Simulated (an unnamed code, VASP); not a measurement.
# CaC2: VASP beside the unnamed code

Aim: how closely do two programs agree when they are given the same cell, functional and k mesh? The cell is taken from a series of runs on this material, whose earlier steps may have relaxed or scaled it; both programs get it as it stands.

Calculated with the unnamed code; plane waves, with VASP 6.6.1 beside it; zone-centre phonons at r2SCAN.

## Step 1: The structure

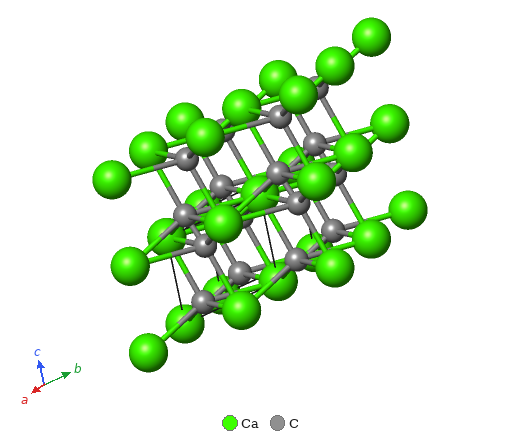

The cell as given, slightly off an axis (calcium green, carbon grey). 2×2×2 cells are drawn. Some periodic images of atoms are drawn too.

Structure file:

```xyz
3
Lattice="3.8663 0.0000 0.0000 0.0010 3.8752 0.0001 1.9270 1.7232 3.1902" Properties=species:S:1:pos:R:3 pbc="T T T"
Ca    0.0000    0.0000    0.0000
C     1.9310    1.8544    0.6203
C     3.8633    3.7441    2.5699
```

## Step 2: VASP: zone-centre phonons, r2SCAN

Second derivatives magnify differences that forces hide, and they need a tight electronic threshold.

Lines of VASP's logs that name or quote its potential files are left out.

INCAR reads:

```
SYSTEM = CaC2
PREC = Accurate
ENCUT = 660
EDIFF = 1E-08
NELM = 120
ISMEAR = 0
SIGMA = 0.01
LREAL = .FALSE.
ALGO = Normal
METAGGA = R2SCAN
LASPH = .TRUE.
NBANDS = 15
LORBIT = 11
LWAVE = .FALSE.
LCHARG = .FALSE.
ISIF = 2
IBRION = 6
NFREE = 2
POTIM = 0.015
NSW = 1
GGA_COMPAT = .FALSE.
EFERMI = MIDGAP
LMIXTAU = .TRUE.
KPAR = 2
```

POSCAR reads:

```
CaC2
1.0
    3.8662625090      0.0000479693      0.0000130676
    0.0010297756      3.8752250882      0.0000516748
    1.9270042175      1.7232298062      3.1901933101
Ca C
1 2
Direct
    0.0000000000      0.0000000000      0.0000000000
    0.4024366717      0.3920491353      0.1944357182
    0.5975633283      0.6079508647      0.8055642818
```

KPOINTS reads:

```
Automatic mesh
0
Gamma
8 8 8
0 0 0
```

Potentials, in the order of the species: Ca_sv and C (PBE family, release 64).

Started as:

```sh
$ mpirun -np 2 vasp_std
```

Numbers of over 12 decimals in the logs are rounded to 6 here.

Log:

```text
[banner, memory and clock lines left out]
running    2 mpi-ranks, on    1 nodes
 distrk:  each k-point on    1 cores,    2 groups
 distr:  one band on    1 cores,    1 groups

 POSCAR found type information on POSCAR CaC
 POSCAR found :  2 types and       3 ions
|                                                                             |
|               ----> ADVICE to this user running VASP <----                  |
|                                                                             |
|     You enforced a specific xc type in the INCAR file but a different       |
|     [... a line on the potential file left out ...]
|     I HOPE YOU KNOW WHAT YOU ARE DOING!                                     |
|                                                                             |

 LDA part: xc-table for (None), standard interpolation
 POSCAR, INCAR and KPOINTS ok, starting setup
 FFT: planning ... GRIDC
 FFT: planning ... GRID_SOFT
 FFT: planning ... GRID
 WAVECAR not read
 entering main loop
       N       E                     dE             d eps       ncg     rms          rms(c)
DAV:   1     0.130182325916E+03    0.13018E+03   -0.10452E+04  7800   0.141E+03
DAV:   2    -0.254310780663E+02   -0.15561E+03   -0.14927E+03  9536   0.315E+02
DAV:   3    -0.327584868190E+02   -0.73274E+01   -0.72929E+01 10635   0.669E+01
DAV:   4    -0.331190859677E+02   -0.36060E+00   -0.36031E+00 13078   0.121E+01
DAV:   5    -0.331217001767E+02   -0.26142E-02   -0.26138E-02 10293   0.116E+00    0.833E+00
DAV:   6    -0.272909147068E+02    0.58308E+01   -0.56864E+00 11321   0.200E+01    0.482E+00
DAV:   7    -0.269790285329E+02    0.31189E+00   -0.19056E+00 10180   0.108E+01    0.137E+00
DAV:   8    -0.273943612632E+02   -0.41533E+00   -0.71394E-01  8255   0.863E+00    0.155E+00
DAV:   9    -0.272487032470E+02    0.14566E+00   -0.44256E-01  8220   0.703E+00    0.373E-01
DAV:  10    -0.273212641806E+02   -0.72561E-01   -0.10067E-01  8262   0.321E+00    0.211E-01
DAV:  11    -0.273269843878E+02   -0.57202E-02   -0.50879E-03 11454   0.680E-01    0.153E-01
DAV:  12    -0.273304711359E+02   -0.34867E-02   -0.68067E-04  9637   0.285E-01    0.127E-01
DAV:  13    -0.273340149476E+02   -0.35438E-02   -0.17284E-03  8017   0.494E-01    0.367E-02
DAV:  14    -0.273353753138E+02   -0.13604E-02   -0.66725E-04  8178   0.335E-01    0.350E-02
DAV:  15    -0.273354152958E+02   -0.39982E-04   -0.25286E-05 13310   0.444E-02    0.290E-02
DAV:  16    -0.273353844988E+02    0.30797E-04   -0.89615E-05  9067   0.120E-01    0.173E-02
DAV:  17    -0.273354895518E+02   -0.10505E-03   -0.57208E-05  8045   0.874E-02    0.353E-03
DAV:  18    -0.273354904044E+02   -0.85257E-06   -0.27035E-06 11292   0.166E-02    0.140E-03
DAV:  19    -0.273354906004E+02   -0.19604E-06   -0.50399E-07  9389   0.723E-03    0.633E-04
DAV:  20    -0.273354906855E+02   -0.85118E-07   -0.10766E-07 10292   0.344E-03    0.534E-04
DAV:  21    -0.273354906838E+02    0.16671E-08   -0.40885E-08  8081   0.230E-03
   1 F= -.27335491E+02 E0= -.27335491E+02  d E =0.000000E+00
[... from here on, the cycles between the ionic steps are left out ...]
   2 F= -.27335131E+02 E0= -.27335131E+02  d E =0.000000E+00
   6 F= -.27334885E+02 E0= -.27334885E+02  d E =0.000000E+00
   7 F= -.27334885E+02 E0= -.27334885E+02  d E =0.000000E+00
   8 F= -.27335161E+02 E0= -.27335161E+02  d E =0.000000E+00
   9 F= -.27335176E+02 E0= -.27335176E+02  d E =0.000000E+00
  10 F= -.27334755E+02 E0= -.27334755E+02  d E =0.000000E+00
  11 F= -.27335257E+02 E0= -.27335257E+02  d E =0.000000E+00
  12 F= -.27328810E+02 E0= -.27328810E+02  d E =0.000000E+00
 Finite differences progress:
  Degree of freedom:   6/  6
  Displacement:        1/  2
  Total:              11/ 12
 bond charge predicted
       N       E                     dE             d eps       ncg     rms          rms(c)
DAV:   1    -0.273289185893E+02   -0.10827E-03   -0.24351E+00  7800   0.950E+00    0.527E-01
DAV:   2    -0.273248242546E+02    0.40943E-02   -0.32239E-02 10838   0.123E+00    0.340E-01
DAV:   3    -0.273219544962E+02    0.28698E-02   -0.10705E-02  9305   0.737E-01    0.112E-01
DAV:   4    -0.273221623027E+02   -0.20781E-03   -0.60706E-03  7940   0.786E-01    0.127E-01
DAV:   5    -0.273238197989E+02   -0.16575E-02   -0.82457E-04  8787   0.308E-01    0.487E-02
DAV:   6    -0.273238498922E+02   -0.30093E-04   -0.21865E-04  8780   0.157E-01    0.856E-03
DAV:   7    -0.273238606058E+02   -0.10714E-04   -0.65396E-05  8612   0.870E-02    0.651E-03
DAV:   8    -0.273238668743E+02   -0.62685E-05   -0.92762E-06  9913   0.324E-02    0.383E-03
DAV:   9    -0.273238669503E+02   -0.75998E-07   -0.26900E-06  9193   0.188E-02    0.123E-03
DAV:  10    -0.273238677351E+02   -0.78482E-06   -0.67520E-07  9550   0.855E-03    0.456E-04
DAV:  11    -0.273238678485E+02   -0.11340E-06   -0.14048E-07  9777   0.364E-03    0.173E-04
DAV:  12    -0.273238678745E+02   -0.25980E-07   -0.96505E-09  8719   0.974E-04    0.720E-05
DAV:  13    -0.273238678719E+02    0.25786E-08   -0.18638E-09  5545   0.446E-04
  13 F= -.27323868E+02 E0= -.27323868E+02  d E =0.000000E+00
 Finite differences progress:
  Degree of freedom:   6/  6
  Displacement:        2/  2
  Total:              12/ 12
```

Parts of OUTCAR (step 2):

```text
ion  position               nearest neighbor table
   1  0.000  0.000  0.000-   3 2.57   2 2.57
   2  0.402  0.392  0.194-   3 1.25   1 2.57
   3  0.598  0.608  0.806-   2 1.25   1 2.57

  LATTYP: Found a triclinic cell.
 ALAT       =     4.1061173358
 B/A-ratio  =     0.9415859785
 C/A-ratio  =     0.9437687500
 COS(alpha) =     0.0002781403
 COS(beta)  =     0.4198088396
 COS(gamma) =     0.4693086492

 Subroutine GETGRP returns: Found  2 space group operations
 (whereof  2 operations were pure point group operations)

The static configuration has the point symmetry S_2 .

 Found    260 irreducible k-points:

   k-points           NKPTS =    260   k-points in BZ     NKDIM =    260   number of bands    NBANDS=     15

   dimension x,y,z NGX =    32 NGY =   32 NGZ =   36
   dimension x,y,z NGXF=    64 NGYF=   64 NGZF=   72

   ENCUT  =  660.0 eV  48.51 Ry    6.96 a.u.   8.10  8.12  8.60*2*pi/ulx,y,z

   NELECT =      18.0000    total number of electrons

 k-points in reciprocal lattice and weights: Automatic mesh
   0.00000000  0.00000000  0.00000000       0.002
   0.12500000  0.00000000  0.00000000       0.004
   0.25000000  0.00000000  0.00000000       0.004
   0.37500000  0.00000000  0.00000000       0.004
   0.50000000  0.00000000  0.00000000       0.002
  -0.00000000  0.12500000 -0.00000000       0.004
   0.12500000  0.12500000 -0.00000000       0.004
   0.25000000  0.12500000 -0.00000000       0.004
   0.37500000  0.12500000 -0.00000000       0.004
[...]
0.37500000  0.50000000  0.50000000       0.004
   0.50000000  0.50000000  0.50000000       0.002

 average (electrostatic) potential at core
       1 -50.2697       2 -52.9108       3 -52.9093

 E-fermi :   2.0676

 k-point     1 :       0.0000    0.0000    0.0000
  band No.  band energies     occupation
    ...
      5     -12.4922      2.00000
      6      -1.4688      2.00000
      7      -1.2520      2.00000
      8       0.2610      2.00000
      9       0.2889      2.00000
     10       4.8261      0.00000
     11       4.9368      0.00000
     12       6.3089      0.00000
     13       7.1082      0.00000
     14       7.8068      0.00000
    ...

 k-point     2 :       0.1250    0.0000    0.0000
  band No.  band energies     occupation
    ...
      5     -12.4276      2.00000
      6      -1.9963      2.00000
      7      -0.8437      2.00000
      8       0.1191      2.00000
      9       0.1461      2.00000
     10       5.0492      0.00000
     11       5.0740      0.00000
     12       6.5152      0.00000
     13       7.4475      0.00000
     14       8.0827      0.00000
    ...

 k-point     3 :       0.2500    0.0000    0.0000
  band No.  band energies     occupation
    ...
      5     -12.2700      2.00000
      6      -2.5846      2.00000
      7      -0.7986      2.00000
      8      -0.1680      2.00000
      9       0.0964      2.00000
     10       5.4302      0.00000
     11       5.7428      0.00000
     12       7.0794      0.00000
     13       8.2502      0.00000
     14       8.7702      0.00000
    ...

  Total        0.0055366      0.0389208      1.6669745      0.0011496     -0.2321149     -0.0075746
  in kB        0.1855894      1.3046422     55.8776695      0.0385357     -7.7805880     -0.2539040
  external PRESSURE =      19.1226337 kB  Pullay stress =       0.0000000 kB

  energy-cutoff  :      660.00
  volume of cell :       47.80
      direct lattice vectors                 reciprocal lattice vectors
     3.866262509  0.000047969  0.000013068     0.258648253 -0.000066649 -0.156197878
     0.001029776  3.875225088  0.000051675    -0.000002731  0.258051386 -0.139388600
     1.927004217  1.723229806  3.190193310    -0.000001059 -0.000004180  0.313463526

 POSITION                                       TOTAL-FORCE (eV/Angst)
 -----------------------------------------------------------------------------------
      0.00000      0.00000      0.00000         0.000035      0.001329     -0.039139
      1.93101      1.85436      0.60531        -0.005964     -0.189647      1.420835
      3.86329      3.74415      2.56995         0.005929      0.188319     -1.381696
 -----------------------------------------------------------------------------------
    total drift:                               -0.000067      0.000002     -0.000122

  FREE ENERGIE OF THE ION-ELECTRON SYSTEM (eV)
  ---------------------------------------------------
  free  energy   TOTEN  =       -27.3238678719 eV

  energy  without entropy=      -27.3238678719  energy(sigma->0) =      -27.32386787

 Eigenvectors and eigenvalues of the dynamical matrix
 ----------------------------------------------------

   1 f  =   57.607678 THz   361.959715 2PiTHz 1921.585292 cm-1   238.246105 meV
             X         Y         Z           dx          dy          dz
      0.000000  0.000000  0.000000     0.000000    0.000000   -0.000000
      1.931008  1.854355  0.620313     0.003071    0.096957   -0.700421
      3.863289  3.744147  2.569945    -0.003071   -0.096957    0.700421

   2 f  =    9.389046 THz    58.993119 2PiTHz  313.184879 cm-1    38.829959 meV
             X         Y         Z           dx          dy          dz
      0.000000  0.000000  0.000000    -0.000771   -0.052242    0.609757
      1.931008  1.854355  0.620313     0.000757    0.047282   -0.557223
      3.863289  3.744147  2.569945     0.000757    0.047282   -0.557223

   3 f  =    9.162592 THz    57.570265 2PiTHz  305.631177 cm-1    37.893419 meV
             X         Y         Z           dx          dy          dz
      0.000000  0.000000  0.000000    -0.000000   -0.000000    0.000000
      1.931008  1.854355  0.620313     0.703331   -0.072642   -0.006972
      3.863289  3.744147  2.569945    -0.703331    0.072642    0.006972

   4 f  =    9.067749 THz    56.974347 2PiTHz  302.467548 cm-1    37.501180 meV
             X         Y         Z           dx          dy          dz
      0.000000  0.000000  0.000000    -0.000000   -0.000000    0.000000
      1.931008  1.854355  0.620313    -0.072912   -0.696651   -0.096755
      3.863289  3.744147  2.569945     0.072912    0.696651    0.096755

   5 f  =    7.203060 THz    45.258160 2PiTHz  240.268216 cm-1    29.789449 meV
             X         Y         Z           dx          dy          dz
      0.000000  0.000000  0.000000    -0.609033   -0.062104   -0.006385
      1.931008  1.854355  0.620313     0.555813    0.060253    0.005706
      3.863289  3.744147  2.569945     0.555813    0.060253    0.005706

   6 f  =    7.177743 THz    45.099092 2PiTHz  239.423749 cm-1    29.684748 meV
             X         Y         Z           dx          dy          dz
      0.000000  0.000000  0.000000    -0.067114    0.607251    0.051060
      1.931008  1.854355  0.620313     0.057947   -0.553593   -0.047378
      3.863289  3.744147  2.569945     0.057947   -0.553593   -0.047378

   7 f/i=    0.002509 THz     0.015764 2PiTHz    0.083689 cm-1     0.010376 meV
             X         Y         Z           dx          dy          dz
      0.000000  0.000000  0.000000     0.176684    0.009899   -0.770834
      1.931008  1.854355  0.620313     0.096673    0.005385   -0.421752
      3.863289  3.744147  2.569945     0.096673    0.005385   -0.421752

   8 f/i=    0.017251 THz     0.108390 2PiTHz    0.575422 cm-1     0.071343 meV
             X         Y         Z           dx          dy          dz
      0.000000  0.000000  0.000000     0.593032    0.505503    0.142443
      1.931008  1.854355  0.620313     0.323350    0.275076    0.077610
      3.863289  3.744147  2.569945     0.323350    0.275076    0.077610

   9 f/i=    0.026538 THz     0.166745 2PiTHz    0.885221 cm-1     0.109753 meV
             X         Y         Z           dx          dy          dz
      0.000000  0.000000  0.000000    -0.491600    0.607478   -0.105226
      1.931008  1.854355  0.620313    -0.271685    0.334624   -0.057685
      3.863289  3.744147  2.569945    -0.271685    0.334624   -0.057685

 ELASTIC MODULI CONTR FROM IONIC RELAXATION (kBar)
 Direction    XX          YY          ZZ          XY          YZ          ZX
 --------------------------------------------------------------------------------
 XX          -4.1555     -7.4056     77.4149     -0.7532      6.0423      1.2812
 YY          -7.4056    -21.8045     12.1826     -0.8865     49.8427      0.6434
 ZZ          77.4149     12.1826  -3311.4234     -1.6424    462.3160     14.6967
 XY          -0.7532     -0.8865     -1.6424    -16.1836      1.7928     45.1805
 YZ           6.0423     49.8427    462.3160      1.7928   -186.6585     -2.1644
 ZX           1.2812      0.6434     14.6967     45.1805     -2.1644   -126.3115
 --------------------------------------------------------------------------------

 total charge
# of ion       s       p       d       tot
------------------------------------------
    1        2.024   5.865   0.192   8.081
    2        0.950   1.618   0.000   2.568
    3        0.950   1.618   0.000   2.568
--------------------------------------------------
tot          3.923   9.102   0.192  13.217

[... 3 further parts left out ...]
```

[end of part 1 of 2]

[Lines on the potential files, build, host, timing and source positions are cut from VASP's logs without a mark.]

[Logs are printed without paths, hosts, clocks, repeated set-up lines and the standing remarks that a program may print on its own settings, such as how far it seeks lower states.]

[Hosts, paths, dates, database ids (printed as entryN), source tags and the programs' standing remarks are cut or masked in the printed files.]
